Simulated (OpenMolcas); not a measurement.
## Fe⁴⁺: multiconfigurational calculation

Fe⁴⁺, among 6 point charges of −1.5 e at 1.69 Å, tetragonal octahedron (D4h), axial distortion 1.18, whose field is part of the energies. Computed at this level: state-averaged SS-CASPT2, IPEA shift 0.25, imaginary shift 0.1 hartree, closed shells 3s 3p correlated, active space 4 electrons in the shell 3d, basis ANO-RCC-VTZP, DKH2 scalar Hamiltonian, spin-orbit coupling by RASSI with atomic mean-field integrals (OpenMolcas).

**Input**
```
&GATEWAY
Coord
1

Fe 0.0 0.0 0.0
Basis=ANO-RCC-VTZP
Group=XYZ
NoMove
AngMom=0.0 0.0 0.0
AMFI
XField
3 Angstrom 0
1.690000 0.000000 0.000000 -1.500000
0.000000 1.690000 0.000000 -1.500000
0.000000 0.000000 1.994200 -1.500000
&SEWARD
&RASSCF
FileOrb=start.orb
Symmetry=1
Spin=5
nActEl=4 0 0
Inactive=3 6
Ras2=5 0
CIRoot=5 5 1
SDav=5
CIMx=300
Iter=120 100
PrWF=0.3
OrbListing=Nothing
MaxOrb=0
>>> COPY $Project.JobIph JOB001
&RASSCF
FileOrb=start.orb
Symmetry=1
Spin=3
nActEl=4 0 0
Inactive=3 6
Ras2=5 0
CIRoot=45 45 1
SDav=45
CIMx=300
Iter=120 100
PrWF=0.3
OrbListing=Nothing
MaxOrb=0
>>> COPY $Project.JobIph JOB002
&RASSCF
FileOrb=start.orb
Symmetry=1
Spin=1
nActEl=4 0 0
Inactive=3 6
Ras2=5 0
CIRoot=50 50 1
SDav=50
CIMx=300
Iter=120 100
PrWF=0.3
OrbListing=Nothing
MaxOrb=0
>>> COPY $Project.JobIph JOB003
&RASSI
NrOfJobIphs=3 5 45 50
1 2 3 4 5
1 2 3 4 5 6 7 8 9 10 11 12 13 14 15 16 17 18 19 20 21 22 23 24 25 26 27
28 29 30 31 32 33 34 35 36 37 38 39 40 41 42 43 44 45
1 2 3 4 5 6 7 8 9 10 11 12 13 14 15 16 17 18 19 20 21 22 23 24 25 26 27
28 29 30 31 32 33 34 35 36 37 38 39 40 41 42 43 44 45 46 47 48 49 50
IphNames
JOB001
JOB002
JOB003
EJob
SpinOrbit
DIPRint=1.0
SOCoupling=1000.0
Subsets=2
Property=9
'ANGMOM' 1 'ANGMOM' 2 'ANGMOM' 3 'MLTPL  1' 1 'MLTPL  1' 2 'MLTPL  1' 3
'AMFI' 1 'AMFI' 2 'AMFI' 3
SOProperty=3
'ANGMOM' 1 'ANGMOM' 2 'ANGMOM' 3
>>> COPY JOB001 $Project.JobIph
&CASPT2
Multistate=5 1 2 3 4 5
NoMult
Frozen=2 3
IPEA=0.25
Imaginary=0.1
MaxIter=60
WThr=0.0 0.3 0.05
PrWF=0.5
NoMix
>>> COPY JOB002 $Project.JobIph
&CASPT2
Multistate=45 1 2 3 4 5 6 7 8 9 10 11 12 13 14 15 16 17 18 19 20 21 22
23 24 25 26 27 28 29 30 31 32 33 34 35 36 37 38 39 40 41 42 43 44 45
NoMult
Frozen=2 3
IPEA=0.25
Imaginary=0.1
MaxIter=60
WThr=0.0 0.3 0.05
PrWF=0.5
NoMix
>>> COPY JOB003 $Project.JobIph
&CASPT2
Multistate=50 1 2 3 4 5 6 7 8 9 10 11 12 13 14 15 16 17 18 19 20 21 22
23 24 25 26 27 28 29 30 31 32 33 34 35 36 37 38 39 40 41 42 43 44 45 46
47 48 49 50
NoMult
Frozen=2 3
IPEA=0.25
Imaginary=0.1
MaxIter=60
WThr=0.0 0.3 0.05
PrWF=0.5
NoMix
```

The file start.orb holds starting orbitals from an earlier step. A driver script formed the levels outside the program, from RASSI's spin-orbit matrix and the CASPT2 energies (for multi-state variants, the effective Hamiltonian), averaged over the components of each term or state. The log and the time are those of the CASPT2 step.

Launched with:
```bash
OMP_NUM_THREADS=1 MOLCAS_MEM=1689 MOLCAS_PROJECT=a pymolcas a.inp > a.log  # once for each step of the input, in one work folder
```

**Log (extracts)**
```
--- CASPT2 ---
Orbital specifications:
      -----------------------

      Symmetry species                           1   2
                                                ag  au
      Frozen orbitals                            2   3
      Inactive orbitals                          1   3
      Active orbitals                            5   0
      Secondary orbitals                        22  23
      Deleted orbitals                           0   0
      Number of basis functions                 30  29
Type of calculation                        SS-CASPT2
      Fock operator                              state-specific
      IPEA shift                                 0.25
      Real shift                                 0.00
      Imaginary shift                            0.10
      The input orbitals will be transformed to quasi-canonical
Reference energy:       -1278.2210068480
      E2 (Non-variational):      -0.3329219413
      Shift correction:          -0.0000504444
      E2 (Variational):          -0.3329723857
      Total energy:           -1278.5539792337
      Residual norm:              0.0000009562
      Reference weight:           0.96389
      Contributions to the CASPT2 correlation energy
      Active & Virtual Only:         -0.0412513327
      One Inactive Excited:          -0.1699847121
      Two Inactive Excited:          -0.1216858966
Reference energy:       -1278.2048383676
      E2 (Non-variational):      -0.3324343655
      Shift correction:          -0.0000497685
      E2 (Variational):          -0.3324841340
      Total energy:           -1278.5373225016
      Residual norm:              0.0000001104
      Reference weight:           0.96406
      Contributions to the CASPT2 correlation energy
      Active & Virtual Only:         -0.0408940359
      One Inactive Excited:          -0.1699913722
      Two Inactive Excited:          -0.1215489573
::    CASPT2 Root  1     Total energy:  -1278.55397923
::    CASPT2 Root  2     Total energy:  -1278.53732250
::    CASPT2 Root  3     Total energy:  -1278.53182096
::    CASPT2 Root  4     Total energy:  -1278.52524918
::    CASPT2 Root  5     Total energy:  -1278.52524918
--- CASPT2 ---
Orbital specifications:
      -----------------------

      Symmetry species                           1   2
                                                ag  au
      Frozen orbitals                            2   3
      Inactive orbitals                          1   3
      Active orbitals                            5   0
      Secondary orbitals                        22  23
      Deleted orbitals                           0   0
      Number of basis functions                 30  29
Type of calculation                        SS-CASPT2
      Fock operator                              state-specific
      IPEA shift                                 0.25
      Real shift                                 0.00
      Imaginary shift                            0.10
      The input orbitals will be transformed to quasi-canonical
Reference energy:       -1278.0964690039
      E2 (Non-variational):      -0.3390627218
      Shift correction:          -0.0000532428
      E2 (Variational):          -0.3391159646
      Total energy:           -1278.4355849684
      Residual norm:              0.0000003255
      Reference weight:           0.96313
      Contributions to the CASPT2 correlation energy
      Active & Virtual Only:         -0.0450948066
      One Inactive Excited:          -0.1755371877
      Two Inactive Excited:          -0.1184307275
Reference energy:       -1278.0964690038
      E2 (Non-variational):      -0.3390627230
      Shift correction:          -0.0000532428
      E2 (Variational):          -0.3391159658
      Total energy:           -1278.4355849697
      Residual norm:              0.0000003255
      Reference weight:           0.96313
      Contributions to the CASPT2 correlation energy
      Active & Virtual Only:         -0.0450948096
      One Inactive Excited:          -0.1755371859
      Two Inactive Excited:          -0.1184307275
::    CASPT2 Root  1     Total energy:  -1278.43558497
::    CASPT2 Root  2     Total energy:  -1278.43558497
::    CASPT2 Root  3     Total energy:  -1278.43389129
::    CASPT2 Root  4     Total energy:  -1278.43427388
::    CASPT2 Root  5     Total energy:  -1278.42814006
::    CASPT2 Root  6     Total energy:  -1278.42281826
::    CASPT2 Root  7     Total energy:  -1278.42281826
::    CASPT2 Root  8     Total energy:  -1278.42553219
::    CASPT2 Root  9     Total energy:  -1278.42124879
::    CASPT2 Root 10     Total energy:  -1278.42134636
::    CASPT2 Root 11     Total energy:  -1278.42134637
::    CASPT2 Root 12     Total energy:  -1278.42106511
::    CASPT2 Root 13     Total energy:  -1278.41297998
::    CASPT2 Root 14     Total energy:  -1278.41297998
::    CASPT2 Root 15     Total energy:  -1278.41912945
::    CASPT2 Root 16     Total energy:  -1278.41668482
::    CASPT2 Root 17     Total energy:  -1278.40934346
::    CASPT2 Root 18     Total energy:  -1278.40934346
::    CASPT2 Root 19     Total energy:  -1278.40579092
::    CASPT2 Root 20     Total energy:  -1278.39900142
::    CASPT2 Root 21     Total energy:  -1278.40254611
::    CASPT2 Root 22     Total energy:  -1278.40254612
::    CASPT2 Root 23     Total energy:  -1278.40105432
::    CASPT2 Root 24     Total energy:  -1278.39812568
::    CASPT2 Root 25     Total energy:  -1278.39812568
::    CASPT2 Root 26     Total energy:  -1278.39822320
::    CASPT2 Root 27     Total energy:  -1278.39067624
::    CASPT2 Root 28     Total energy:  -1278.38809645
::    CASPT2 Root 29     Total energy:  -1278.38452696
::    CASPT2 Root 30     Total energy:  -1278.38452698
--- CASPT2 ---
Orbital specifications:
      -----------------------

      Symmetry species                           1   2
                                                ag  au
      Frozen orbitals                            2   3
      Inactive orbitals                          1   3
      Active orbitals                            5   0
      Secondary orbitals                        22  23
      Deleted orbitals                           0   0
      Number of basis functions                 30  29
Type of calculation                        SS-CASPT2
      Fock operator                              state-specific
      IPEA shift                                 0.25
      Real shift                                 0.00
      Imaginary shift                            0.10
      The input orbitals will be transformed to quasi-canonical
Reference energy:       -1278.0385520219
      E2 (Non-variational):      -0.3428271565
      Shift correction:          -0.0000537368
      E2 (Variational):          -0.3428808933
      Total energy:           -1278.3814329152
      Residual norm:              0.0000003744
      Reference weight:           0.96263
      Contributions to the CASPT2 correlation energy
      Active & Virtual Only:         -0.0452762843
      One Inactive Excited:          -0.1839370782
      Two Inactive Excited:          -0.1136137940
Reference energy:       -1278.0380955716
      E2 (Non-variational):      -0.3431166331
      Shift correction:          -0.0000534179
      E2 (Variational):          -0.3431700510
      Total energy:           -1278.3812656226
      Residual norm:              0.0000002145
      Reference weight:           0.96264
      Contributions to the CASPT2 correlation energy
      Active & Virtual Only:         -0.0454594826
      One Inactive Excited:          -0.1826341330
      Two Inactive Excited:          -0.1150230175
::    CASPT2 Root  1     Total energy:  -1278.38143292
::    CASPT2 Root  2     Total energy:  -1278.38126562
::    CASPT2 Root  3     Total energy:  -1278.38126563
::    CASPT2 Root  4     Total energy:  -1278.38053767
::    CASPT2 Root  5     Total energy:  -1278.37429225
::    CASPT2 Root  6     Total energy:  -1278.37625948
::    CASPT2 Root  7     Total energy:  -1278.37625949
::    CASPT2 Root  8     Total energy:  -1278.37305429
::    CASPT2 Root  9     Total energy:  -1278.37352663
::    CASPT2 Root 10     Total energy:  -1278.36635595
::    CASPT2 Root 11     Total energy:  -1278.36335373
::    CASPT2 Root 12     Total energy:  -1278.36868857
::    CASPT2 Root 13     Total energy:  -1278.36868856
::    CASPT2 Root 14     Total energy:  -1278.36015180
::    CASPT2 Root 15     Total energy:  -1278.36190146
::    CASPT2 Root 16     Total energy:  -1278.35577037
::    CASPT2 Root 17     Total energy:  -1278.35577037
::    CASPT2 Root 18     Total energy:  -1278.35717278
::    CASPT2 Root 19     Total energy:  -1278.34276128
::    CASPT2 Root 20     Total energy:  -1278.35301319
::    CASPT2 Root 21     Total energy:  -1278.34436008
::    CASPT2 Root 22     Total energy:  -1278.34436008
::    CASPT2 Root 23     Total energy:  -1278.33349161
::    CASPT2 Root 24     Total energy:  -1278.33763542
::    CASPT2 Root 25     Total energy:  -1278.32868051
::    CASPT2 Root 26     Total energy:  -1278.31760465
::    CASPT2 Root 27     Total energy:  -1278.31760464
::    CASPT2 Root 28     Total energy:  -1278.31730810
::    CASPT2 Root 29     Total energy:  -1278.30205766
::    CASPT2 Root 30     Total energy:  -1278.29873773
```

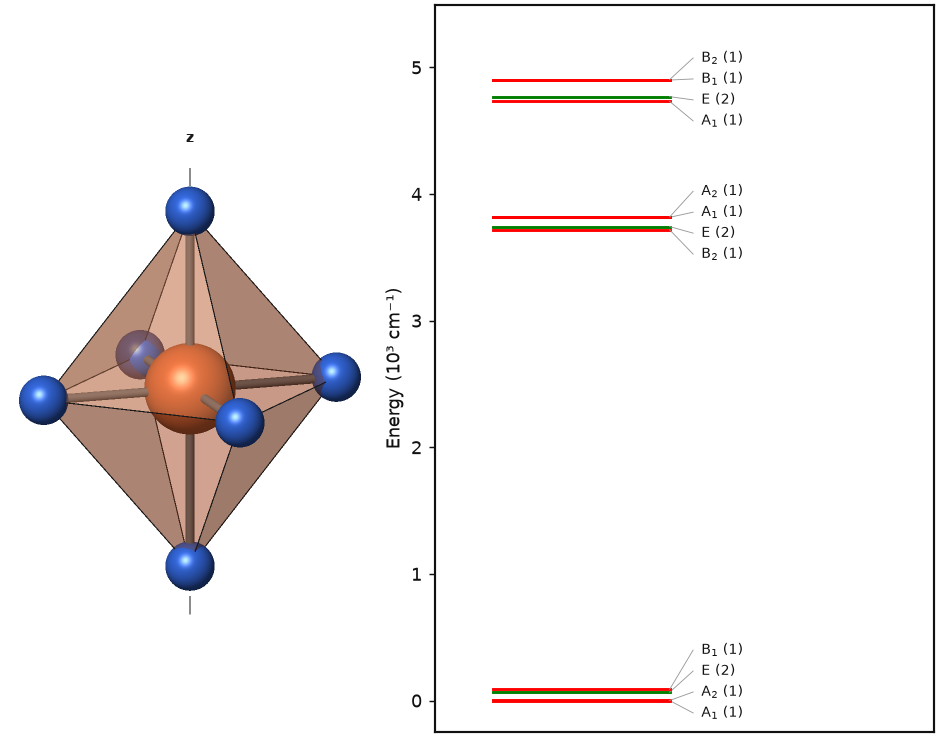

Fe⁴⁺ (3d⁴) among 6 point charges of −1.5 e at 1.69 Å, arranged as: tetragonal octahedron (D4h), axial distortion 1.18, with its levels. Labels give the representation in O, Td, D4 or D3 as the site allows (double group for half-integer spin) where it could be assigned and, in brackets, the degeneracy; spin-free states, where drawn, share the zero of the spin-orbit levels. The ground level is A₁, non-degenerate, 100 % from states of spin multiplicity 5. The next level lies only 0.37 cm⁻¹ higher, so the two form a quasi-doublet; the first real gap is 65 cm⁻¹.

**Results in brief**

- outcome: converged
- energy of the lowest spin-free term: −1278.55398 hartree
- energy of the lowest spin-orbit level: −1278.55458 hartree
- CASPT2 correlation energy: −0.3330 hartree
- largest spread among components of a term: 0.0 cm⁻¹
- lowest reference weight: 0.951
- hardware: 1 thread of Intel Xeon @ 2.50GHz (Skylake/Cascade Lake), 192 GiB of memory available, shared host
- wall time: 21 s

**Remarks**

To bear in mind: point charges lack covalency, field too small at true ligand charges; small active space favours high spin, ground spin may be wrong.
